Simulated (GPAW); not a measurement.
# Monolayer HfSeS: surface electronic structure, part 5 of 5

How far below the vacuum do the levels of monolayer HfSeS lie, and where along the normal do they sit? Spin–orbit coupling is left out of the bands unless a step names it.

GPAW 26.7.0; DFT, LDA, PAW datasets of GPAW, plane waves, scalar-relativistic.

So far, gap on the k-mesh (eV): step 2 (the crystal that the slab is cut from) 0.660.

## (6) Maps in the surface zone

System of this step: HfSeS. The cell holds 3 atoms: 1 Se, 1 Hf and 1 S. Its edges and angles: a = 3.702 Å, b = 3.702 Å, c = 17.972 Å, α = 90.0°, β = 90.0°, γ = 120.0°. It derives from HfSeS. How the cell was made: sheets cut from a layered crystal; 1 sheet. Regions: L1, 1 atom (1 Se); L2, 1 atom (1 Hf); L3, 1 atom (1 S). Vacuum lies along c.

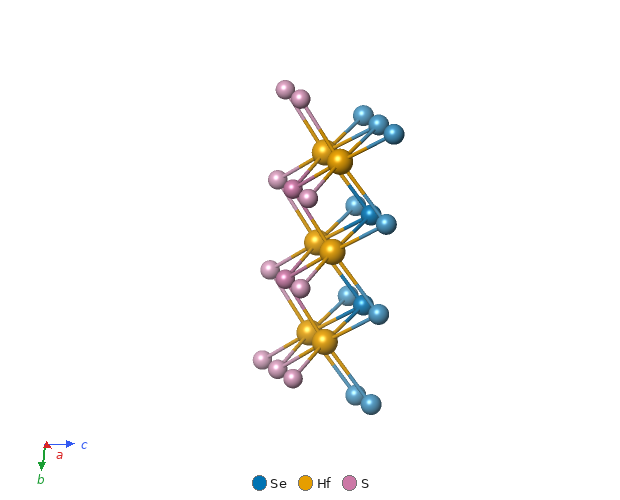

The cell of this step (selenium blue, hafnium orange, sulfur pink). 1×2×1 cells are drawn. Some periodic images of atoms are drawn too.

Analysers record intensity over the zone at fixed energy, so the same weights are taken on a square grid of wave vectors.

run.py reads:

```python
import json
import numpy as np
from ase import Atoms
from ase.parallel import paropen
from gpaw import GPAW, PW, FermiDirac, Mixer, MixerDif, setup_paths

atoms = Atoms(['Se', 'Hf', 'S'],
              cell=[[3.702041, 0.0, 0.0], [-1.85102, 3.206061, 0.0], [0.0, 0.0, 17.972498]],
              scaled_positions=[[0.333333, 0.666667, 0.581235], [-0.0, -0.0, 0.49356], [0.666667, 0.333333, 0.418967]],
              pbc=(True, True, False))
params = dict(mode=PW(420),
              xc='LDA',
              kpts={'size': (12, 12, 1), 'gamma': True},
              occupations=FermiDirac(0.02),
              nbands=-8,
              maxiter=200,
              txt='gs.txt',
              mixer=Mixer(0.05, 8, 80),
              poissonsolver={'dipolelayer': 'xy'})
atoms.calc = calc = GPAW(**params)
atoms.get_potential_energy()
ef = calc.get_fermi_level()
nk, ns = len(calc.get_ibz_k_points()), calc.get_number_of_spins()
out = dict(free=atoms.get_potential_energy(force_consistent=True), ef=ef, nel=calc.get_number_of_electrons(), cell=atoms.cell[:], frac=atoms.get_scaled_positions(wrap=False),
           eig=[[calc.get_eigenvalues(k, s) for k in range(nk)] for s in range(ns)], forces=atoms.get_forces(apply_constraint=False))
out['v'] = calc.get_electrostatic_potential().mean(axis=(0, 1))
kpts = [[0.284124, -0.262029, 0.0], [0.373609, -0.306771, 0.0], [0.463093, -0.351513, 0.0], [-0.447422, -0.396255, 0.0], ..., [0.0, 0.0, 0.0]]  # list cut here
bands = calc.fixed_density(kpts=kpts, symmetry='off', txt='bands.txt', convergence={'bands': -2})
out['band_e'] = [[bands.get_eigenvalues(k, s) for k in range(len(kpts))] for s in range(ns)]
bands.write('bands.gpw', mode='all')
with paropen('out.json', 'w') as f:
    json.dump(out, f, default=lambda a: a.tolist())
```

Launch:

```console
> OMP_NUM_THREADS=1 mpirun -n 4 gpaw python run.py > run.log
```

Numbers of over 12 decimals in the logs are rounded to 6 here.

Log:

```text
__  _  _
 | _ |_)|_||  |
 |__||  | ||/\| - 26.7.0

units:  Angstrom and eV
cores:  4
OpenMP: True

Versions:

Paths:

Git-hashes:

OMP_NUM_THREADS: 1

Environment variables:
  GPAW_CPUPY:          False
  GPAW_DEBUG:          False
  GPAW_MPI_BACKEND:    cgpaw
  GPAW_MPI_OPTIONS:    None
  GPAW_NO_C_EXTENSION: False
  GPAW_NO_GPU_MPI:     False
  GPAW_TRACE:          False
  GPAW_USE_GPUS:       False

Input parameters:
  mode=PW(ecut=420.0),
  kpts=MonkhorstPack(size=(12, 12, 1), gamma=True),
  maxiter=200,
  mixer=Pulay(name='pulay', nmaxold=8, beta=0.05, weight=80, sigma=0.015, g_ss=None),
  nbands=-8,
  occupations=Occupations(name='fermi-dirac', width=0.02, fixmagmom=False),
  poissonsolver=PoissonSolver(dipolelayer='xy'),
  xc=XC(name='LDA')

Diagonalizing LCAO Hamiltonian
Converting LCAO to pw mode

        Se

       Hf
            S

Atoms  # Å, Bohr magnetons
|   | symbol |         x |        y |         z |    initial magnetic moments |
|---|--------|-----------|----------|-----------|-----------------------------|
| 0 |     Se | -0.000002 | 2.137375 | 10.446245 | ( 0.0000,  0.0000,  0.0000) |
| 1 |     Hf |  0.000000 | 0.000000 |  8.870506 | ( 0.0000,  0.0000,  0.0000) |
| 2 |      S |  1.851023 | 1.068686 |  7.529884 | ( 0.0000,  0.0000,  0.0000) |

Unit cell  # Å
| periodic |         x |        y |         z |   lengths |     angles |
|----------|-----------|----------|-----------|-----------|------------|
|      yes |  3.702041 | 0.000000 |  0.000000 |  3.702041 |  90.000000 |
|      yes | -1.851020 | 3.206061 |  0.000000 |  3.702040 |  90.000000 |
|       no |  0.000000 | 0.000000 | 17.972498 | 17.972498 | 119.999998 |

Number of symmetries: 1
Symmetry operations  # r_c * U_cc + t_c -> r_c
|   | kind |            matrix            |
|---|------|------------------------------|
| 0 |  E   |  1, 0, 0,  0, 1, 0,  0, 0, 1 |

BZ-sampling:
  Number of BZ points: 144
  Number of IBZ points: 74

  Monkhorst-Pack size: [12, 12, 1]
  Monkhorst-Pack shift: [0.041667, 0.041667, 0.0]

K-points  # in reciprocal-cell coordinates
|     |                                coordinates |     weight |
|-----|--------------------------------------------|------------|
|   0 | ( -0.00000000,  -0.00000000,   0.00000000) | 0.00694444 |
|   1 | ( -0.00000000,   0.08333333,   0.00000000) | 0.01388889 |
|   2 | ( -0.00000000,   0.16666667,   0.00000000) | 0.01388889 |
|   3 | ( -0.00000000,   0.25000000,   0.00000000) | 0.01388889 |
|   4 | ( -0.00000000,   0.33333333,   0.00000000) | 0.01388889 |
|   5 | ( -0.00000000,   0.41666667,   0.00000000) | 0.01388889 |
|   6 | ( -0.00000000,   0.50000000,   0.00000000) | 0.00694444 |
|   7 | (  0.08333333,  -0.41666667,   0.00000000) | 0.01388889 |
|   8 | (  0.08333333,  -0.33333333,   0.00000000) | 0.01388889 |
|   9 | (  0.08333333,  -0.25000000,   0.00000000) | 0.01388889 |
| ... |                                            |            |
|  73 | (  0.50000000,   0.50000000,   0.00000000) | 0.00694444 |

Plane wave coefficients: 4186
Cutoff: 420.0 eV

Spin-components: 1 (collinear spins)
Bands:           20
Projectors:      16
Spin-degeneracy: 2
Datatype:        complex128

  Storage: CPU
  Wave functions: 98_911_360 bytes (24_727_840 per core)
  Projectors: 138_475_904 bytes (34_618_976 per core)

Parallelization:
  kpt:    4
  domain: 1
  band:   1

Density:
  Valence electrons: 24.0
  Components: 1
  Grid points: [18 18 90]
  Charge: 0.0  # |e|

Potential:
  Grid points: [18 18 90]

species:
  Se:
    name:    Selenium
    Z:       34.0
    valence: 6
    core:    28
    charge:  0.0  # [|e|]
    file:    Se.LDA.gz
    compensation charges:
      type: gauss
      rc: 0.27  # [Å]
      lmax: 2
    cutoffs:
      filter: 1.77  # [Å]
      core: 2.67  # [Å]
    projectors
    | kind |    occ | energy [eV] | rcut [Å] |
    |------|--------|-------------|----------|
    |   4s |  2.000 |     -17.472 |    0.847 |
    |   4p |  4.000 |      -6.656 |    1.005 |
    |    s |        |       9.739 |    0.847 |
    |    p |        |      20.555 |    1.005 |
    |    d |        |       0.000 |    0.847 |

    Using partial waves for Se as LCAO basis

  Hf:
    name:    Hafnium
    Z:       72.0
    valence: 12
    core:    60
    charge:  0.0  # [|e|]
    file:    Hf.LDA.gz
    compensation charges:
      type: gauss
      rc: 0.41  # [Å]
      lmax: 2
    cutoffs:
      filter: 2.36  # [Å]
      core: 4.02  # [Å]
    projectors
    | kind |    occ | energy [eV] | rcut [Å] |
    |------|--------|-------------|----------|
    |   5s |  2.000 |     -66.988 |    1.397 |
    |   6s |  2.000 |      -5.250 |    1.397 |
    |   5p |  6.000 |     -35.740 |    1.307 |
    |   6p |  0.000 |      -1.470 |    1.307 |
    |   5d |  2.000 |      -2.880 |    1.334 |
    |    d |        |      24.331 |    1.334 |

    Using partial waves for Hf as LCAO basis

  S:
    name:    Sulfur
    Z:       16.0
    valence: 6
    core:    10
    charge:  0.0  # [|e|]
    file:    S.LDA.gz
    compensation charges:
      type: gauss
      rc: 0.24  # [Å]
      lmax: 2
    cutoffs:
      filter: 1.77  # [Å]
      core: 1.66  # [Å]
    projectors
    | kind |    occ | energy [eV] | rcut [Å] |
    |------|--------|-------------|----------|
    |   3s |  2.000 |     -17.278 |    0.974 |
    |   3p |  4.000 |      -7.106 |    0.979 |
    |    s |        |       9.933 |    0.974 |
    |    p |        |      20.105 |    0.979 |
    |    d |        |       0.000 |    0.900 |

    Using partial waves for S as LCAO basis

Reference energy: -486483.086072  # eV

eigensolver:
  PPCG
  Converge bands: occupied
  niter=2

density mixing:
  Pulay-Mixer
  Linear mixing parameters: 0.05
  Old densities: 8
  Fourier metric: weight=80, sigma=0.015

occupation numbers:
  Fermi-Dirac:
    width: 0.0200  # eV

<gpaw.new.pw.poisson.DipoleLayerPWPoissonSolver object at 0x505ef3e42d20>
xc functional:
  name: None

Initialization done in: 1.560 s

convergence criteria:
- Maximum [total energy] change in last 3 cyles: 0.0005 eV / valence electron
- Maximum integral of absolute [dens]ity change: 0.0001 electrons / valence electron
- Maximum integral of absolute [eigenst]ate change: 4e-08 eV^2 / valence electron
maximum number of iterations: 200

SCF iterations
|iter     |     time |      energy | eigst |  dens |
|---------|----------|-------------|-------|-------|
|iter:   1|       0s |  -22.063658 | -0.12 |       |
|iter:   2|       3s |  -21.912092 | -1.69 | -1.05 |
|iter:   3|       5s |  -21.418445 | -1.42 | -1.10 |
|iter:   4|       8s |  -21.382452 | -2.42 | -1.40 |
|iter:   5|      11s |  -21.362987 | -2.63 | -1.49 |
|iter:   6|      14s |  -21.362665 | -2.88 | -1.65 |
|iter:   7|      16s |  -21.363819c| -3.09 | -1.85 |
|iter:   8|      19s |  -21.359774c| -3.19 | -2.02 |
|iter:   9|      22s |  -21.359739c| -4.62 | -2.89 |
|iter:  10|      25s |  -21.359639c| -4.94 | -2.92 |
|iter:  11|      27s |  -21.359581c| -4.98 | -3.11 |
|iter:  12|      30s |  -21.359580c| -5.62 | -3.51 |
|iter:  13|      33s |  -21.359579c| -6.10 | -3.82 |
|iter:  14|      36s |  -21.359579c| -6.71 | -4.20c|
|iter:  15|      38s |  -21.359579c| -6.95 | -4.21c|
|iter:  16|      41s |  -21.359579c| -7.47c| -4.78c|

Converged in 16 steps
SCF loop duration: 43.690 s (2.731 s/step)
Energy contributions relative to reference atoms: (reference = -486483.086072)

Energy contributions:
  Kinetic:          21.758292
  Coulomb:         -23.730610
  Zero:             -0.446298
  External:          0.000000
  Xc:              -18.940964
  Entropy:          -0.000000
  Spinorbit:         0.000000
  ----------------------------
  Free energy:     -21.359579
  Extrapolated:    -21.359579

dipole moment: (-7.228872, -11.399053, -0.006038)  # |e|*Ang

Fermi level: -1.773
Eigenvalues  # (at kpt = [-0.000, -0.000, 0.000])
| band index |      eig [eV] | occ [0-2] |
|------------|---------------|-----------|
|          0 |       -64.376 |     2.000 |
|        ... |               |           |
|          4 |       -15.492 |     2.000 |
|          5 |       -14.143 |     2.000 |
|          6 |        -6.594 |     2.000 |
|          7 |        -5.231 |     2.000 |
|          8 |        -5.231 |     2.000 |
|          9 |        -3.339 |     2.000 |
|         10 |        -2.216 |     2.000 |
|         11 |        -2.216 |     2.000 |
|         12 |        -0.718 |     0.000 |
|         13 |        -0.718 |     0.000 |
|         14 |         0.064 |     0.000 |
|         15 |         2.414 |     0.000 |
|         16 |         3.216 |     0.000 |
|         17 |         3.216 |     0.000 |
|         18 |         3.264 |     0.000 |
|         19 |         3.553 |     0.000 |

Gap: 0.847 eV
Transition (v -> c):
  (s=0, k=0, n=11, [-0.00, -0.00, 0.00]) -> (s=0, k=73, n=12, [0.50, 0.50, 0.00])
Direct/indirect transitions are different
Direct gap: 1.498 eV
Transition at: (s=0, k=0, n=11, [-0.00, -0.00, 0.00])
vacuum-level: 3.813  # V
Workfunctions: 5.632, 5.540 eV (top, bottom)

Forces  # eV/Ang
|        x |        y |        z |
|----------|----------|----------|
|  0.00001 | -0.00000 |  0.01286 |  # Se   0
|  0.00000 | -0.00001 |  0.00020 |  # Hf   1
| -0.00002 |  0.00001 | -0.01324 |  # S    2

Force computation time: 0.165  # s

timing:  # [seconds]
  Total:  86.729  # ━━━━━━━━━━━━━━━━━━━━━━━━━━━━━━━━━━━━━━━━━━━━━━━━━━━━━━━━━
  Init:    1.073  # ╸
  SCF:    43.690  # ━━━━━━━━━━━━━━━━━━━━━━━━━━━━╸
  Forces:  0.165  #

Max RSS: 312.988  # MiB
```

Elapsed: 89 s, on 4 MPI ranks of Arm Neoverse V1, shared host; 5.9 min of CPU time.

This step gave:

- free energy: -21.36 eV
- Fermi energy: -1.773 eV
- gap on the k-mesh: 0.8471 eV
- ionisation potential, upper face: 6.074 eV
- upper vacuum level less the lowest empty level (Kohn–Sham affinity): 5.227 eV
- ionisation potential, lower face: 5.982 eV

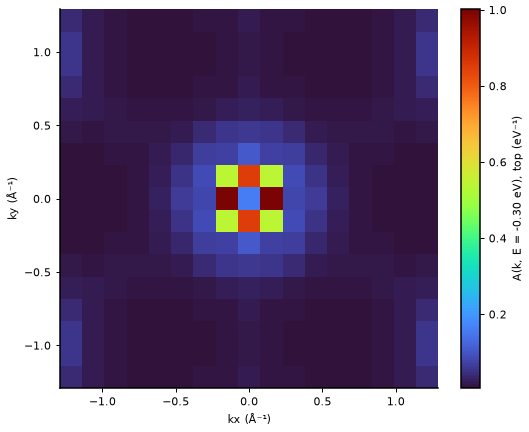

A(k, E = -0.30 eV), top over kx and ky. Zero: valence-band maximum; centre [0, 0, 0]; axes [1, 0, 0], [0, 1, 0].

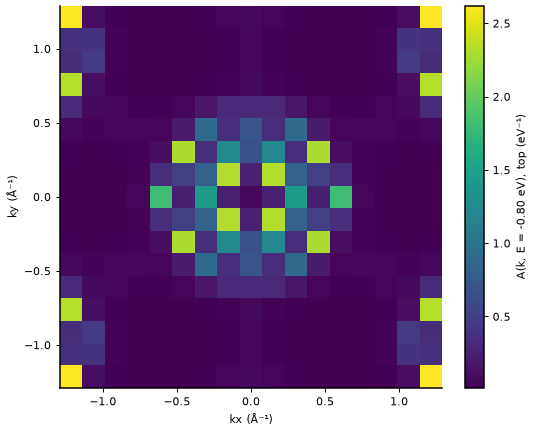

A(k, E = -0.80 eV), top over kx and ky. Zero: valence-band maximum; centre [0, 0, 0]; axes [1, 0, 0], [0, 1, 0].

Levels are drawn here with a half width of 0.05 eV, so heights of A(k,E) don't compare between steps with other widths.

In the map at -0.30 eV the intensity peaks 0.15 Å⁻¹ from the map's centre (the map runs past the first zone), and 3 % of the points pass 30 % of that peak; the grid step of 0.15 Å⁻¹ is coarse against sharp contours.

## (7) What came out

```yaml
ionisation_potential: 6.07 eV (upper face; lower face 5.98 eV)
electron_affinity_kohn_sham: 5.23 eV (slab's lowest empty level against the upper vacuum)
```

**Reading.** The valence top of monolayer HfSeS lies 6.07 eV (upper face; lower face 5.98 eV) below the vacuum and the lowest empty level 5.23 eV below the vacuum of the upper face. The gap on the path is indirect, from Γ to M. The scalar-relativistic gap is 0.19 eV wider than in the crystal as given, the usual direction, since the bands that disperse along the stacking narrow in few sheets; relaxation of the sheet may add to it. The structure comes from a computed Materials Project entry, not from a measurement. The in-plane lattice is the parent's, not this functional's own, and band edges are sensitive to such strain. Spin–orbit coupling is left out, which matters for the heavy atoms here. The affinity uses the Kohn–Sham gap, which is too small, so the true affinity is lower and the true ionisation potential usually higher.

[Logs are printed without paths, hosts, clocks, repeated set-up lines and the standing remarks that a program may print on its own settings, such as how far it seeks lower states.]

[Hosts, paths, dates, database ids (printed as entryN), source tags and the programs' standing remarks are cut or masked in the printed files.]

[Maps of the electrostatic potential energy from the unnamed code leave out the sawtooth potential of an applied field or a dipole correction, so their vacuum need not be flat; work functions include it.]
